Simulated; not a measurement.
# CsGe: energies, forces and stress near the listed structure

A set of self-consistent runs on CsGe under distortions that keep the symmetry, other functionals, to map its energy surface near the listed cell.

Computed with an electronic-structure code (DFT PBEsol, scalar-relativistic, plane waves, PAW, unless a step's input says otherwise).

## 1. Starting point

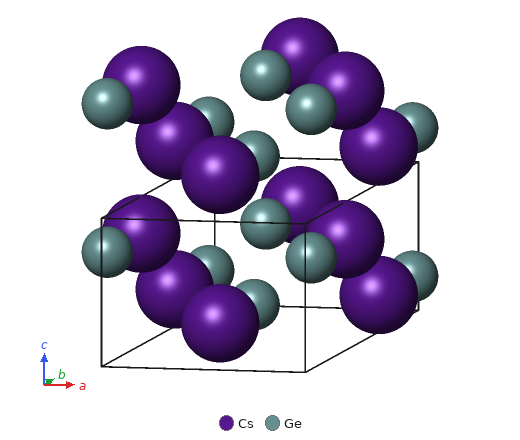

The starting structure, seen slightly off an axis (caesium purple, germanium teal). 1×1×2 cells are drawn. The cell drawn here is the conventional one.

Structure file:

```
CELL_PARAMETERS angstrom
2.88280 -7.11698 0.00000
2.88280 7.11698 0.00000
0.00000 0.00000 4.12678
ATOMIC_POSITIONS crystal
Cs 0.64824 0.35176 0.75000
Cs 0.35176 0.64824 0.25000
Ge 0.94775 0.05225 0.75000
Ge 0.05225 0.94775 0.25000
```

The structure comes from the Materials Project (structure only).

## 2. Another functional, on a distorted cell: LDA

The change: strain xx, yy, zz, yz, xz, xy = +1.3, -3.1, -6.2, +0.0, +0.0, +0.0 %; atoms moved by 0.03 Å root mean square, at most 0.04 Å.

Input file input.yaml:

```yaml
crystal:
  lattice:
    - [2.9214892028, -6.8941473562, 0.0]
    - [2.9214892028, 6.8941473562, 0.0]
    - [0.0, 0.0, 3.8715433478]
  atoms:
    - { symbol: Cs, position: [0.6496566201, 0.3503433799, 0.75] }
    - { symbol: Cs, position: [0.3503433799, 0.6496566201, 0.25] }
    - { symbol: Ge, position: [0.9451291349, 0.0548708651, 0.75] }
    - { symbol: Ge, position: [0.0548708651, 0.9451291349, 0.25] }
basis:
  ecutwfc: 420
kpoints:
  mp_grid: { grid: [8, 8, 10] }
hamiltonian:
  xc: lda
scf:
  occupations: { method: gaussian, width: 0.1 }
output:
  forces: true
  stress: true
  eigenvalues: true
  populations: true
```

Run with:

```sh
$ dft run input.yaml --threads 1 --pin off --max-ram 1331MiB --backend cpu --events-out ev --progress --plain --runs-dir out
```

Log (excerpt; [...] marks lines left out):

```text
Warning: RAYON_NUM_THREADS=1 ignored (pool sized by the plan → 1); use --threads N
[...]
Pseudopotentials: kind: paw
Pseudopotential: Cs, paw, valence charge 9, recommended cutoff 420 eV (normal), Cs.paw
Pseudopotential: Ge, paw, valence charge 14, recommended cutoff 420 eV (normal), Ge.paw
Functional definition: SPW92
[...]
Crystal: 4 atoms, lattice volume = 155.955 Å³
Basis set: ecut = 420 eV, 3035 PW (Γ)
Bands: 28, of which v1, the nominal top of the filled ones, is band 23 counted from 1 (22 counted from 0)
Symmetry: 8 space group operations
Space group: Cmcm (ITA 63), of the structure as read, at distance tolerance 5.4e-5 Å
k-points: 126 of 640
[...]
SCF iter   1: F=—  HF=-19441.724118 eV  |F-HF|=—  |Δ(HF+E_count)|=         —  Δρ=3.80e-3  dr2=1.85e-2  ethr=1.77e-3  ⟨swp⟩=7.0  Hψ=15919  notcnv=0
[...]
SCF iter   7: F=-19441.717828 eV  HF=-19441.717828 eV  |F-HF|=2.57e-8  |Δ(HF+E_count)|=   1.16e-7  Δρ=4.19e-6  dr2=5.62e-8  ethr=2.17e-10  ⟨swp⟩=6.3  Hψ=14800  notcnv=0
[...]
SCF converged after 7 iterations
Free energy (F): -19441.717828 eV
[...]
E sigma→0 (E₀):  -19441.711119 eV
Entropy (-TS):   -0.013417 eV (-3.354 meV/atom)
Fermi energy:    6.026423 eV
[...]
--- Forces (eV/Å), atoms counted from 1 ---
  atom   1  Cs     0.00000000     0.04126393     0.00000000
  atom   2  Cs     0.00000000    -0.04126393     0.00000000
  atom   3  Ge     0.00000000    -0.38261772     0.00000000
  atom   4  Ge     0.00000000     0.38261772     0.00000000
[...]
--- Stress (GPa, compression-positive) ---
       -2.007073       0.000000       0.000000
        0.000000      -1.983952       0.000000
        0.000000       0.000000       0.554756
  P = ⅓ Tr σ = -1.1454 GPa (-11.454 kbar)
--- Band table (eV; the first three rows and the last of 126) ---
[...]
--- Löwdin populations: 4 sites ---
  site symbol       q [e]
     0     Cs      8.2594
     1     Cs      8.2594
     2     Ge     14.5983
     3     Ge     14.5983
  spilling = 0.006189 (of n_electrons = 46.000000)
```

It took 83 s on 1 thread of an x86-64 CPU, shared host; peak memory 0.66 GiB.

By site:

```tsv
atom	Löwdin electrons
Cs1	8.26
Cs2	8.26
Ge3	14.60
Ge4	14.60
```

The Löwdin counts miss 0.28 of the 46 electrons, which the atomic orbitals do not span, so they are no charges.

## 3. A change within the space group

The change: strain xx, yy, zz, yz, xz, xy = -1.8, -2.8, -3.8, +0.0, +0.0, +0.0 %; atoms moved by 0.06 Å root mean square, at most 0.06 Å.

Input file input.yaml:

```yaml
crystal:
  lattice:
    - [2.8303926596, -6.9160676546, 0.0]
    - [2.8303926596, 6.9160676546, 0.0]
    - [0.0, 0.0, 3.969430688]
  atoms:
    - { symbol: Cs, position: [0.6524665951, 0.3475334049, 0.75] }
    - { symbol: Cs, position: [0.3475334049, 0.6524665951, 0.25] }
    - { symbol: Ge, position: [0.9435491018, 0.0564508982, 0.75] }
    - { symbol: Ge, position: [0.0564508982, 0.9435491018, 0.25] }
basis:
  ecutwfc: 420
kpoints:
  mp_grid: { grid: [8, 8, 10] }
hamiltonian:
  xc: pbesol
scf:
  occupations: { method: gaussian, width: 0.1 }
output:
  forces: true
  stress: true
  eigenvalues: true
  populations: true
```

Run with:

```sh
$ dft run input.yaml --threads 1 --pin off --max-ram 1331MiB --backend cpu --events-out ev --progress --plain --runs-dir out
```

Log (excerpt; [...] marks lines left out):

```text
Warning: RAYON_NUM_THREADS=1 ignored (pool sized by the plan → 1); use --threads N
[...]
[... 3 set-up lines as earlier in the session ...]
Functional definition: PBEsol
[...]
Crystal: 4 atoms, lattice volume = 155.405 Å³
Basis set: ecut = 420 eV, 3055 PW (Γ), exchange–correlation on 100×100×54 points (8 copies of the dense FFT grid, shifted against one another)
Bands: 28, of which v1, the nominal top of the filled ones, is band 23 counted from 1 (22 counted from 0)
[... 2 set-up lines as earlier in the session ...]
k-points: 126 of 640
[...]
SCF iter   1: F=—  HF=-19679.006977 eV  |F-HF|=—  |Δ(HF+E_count)|=         —  Δρ=2.22e-3  dr2=1.33e-2  ethr=1.77e-3  ⟨swp⟩=6.8  Hψ=15838  notcnv=0
[...]
SCF converged after 7 iterations
Free energy (F): -19679.003924 eV
[...]
E sigma→0 (E₀):  -19678.998259 eV
Entropy (-TS):   -0.011331 eV (-2.833 meV/atom)
Fermi energy:    6.178500 eV
[...]
--- Forces (eV/Å), atoms counted from 1 ---
  atom   1  Cs     0.00000000     0.07796802     0.00000000
  atom   2  Cs     0.00000000    -0.07796802     0.00000000
  atom   3  Ge     0.00000000    -0.74589656     0.00000000
  atom   4  Ge     0.00000000     0.74589656     0.00000000
[...]
--- Stress (GPa, compression-positive) ---
       -0.391389       0.000000       0.000000
        0.000000      -1.643180       0.000000
        0.000000       0.000000       0.084147
  P = ⅓ Tr σ = -0.6501 GPa (-6.501 kbar)
--- Band table (eV; the first three rows and the last of 126) ---
[...]
--- Löwdin populations: 4 sites ---
  site symbol       q [e]
     0     Cs      8.2488
     1     Cs      8.2488
     2     Ge     14.6133
     3     Ge     14.6133
  spilling = 0.005993 (of n_electrons = 46.000000)
```

Run time: 87 s. Hardware: 1 thread of an x86-64 CPU, shared host; peak memory 0.68 GiB.

Per atom:

```tsv
atom	Löwdin electrons
Cs1	8.25
Cs2	8.25
Ge3	14.61
Ge4	14.61
```

The Löwdin counts miss 0.28 of the 46 electrons, which the atomic orbitals do not span, so they are no charges.

## 4. Results

```
step                                          case  energy (meV/atom)  pressure (GPa)  largest force (eV/Å)  gap on the mesh (eV)
   2  another functional, on a distorted cell: LDA                n/a            -1.1                  0.38                  0.00
   3               a change within the space group               +0.0            -0.7                  0.75                  0.00
```

Energies are counted from step 3, with the smearing taken to zero. Other atoms or functionals have another zero of energy (n/a). A gap of 0.00 means none on the mesh at this level.
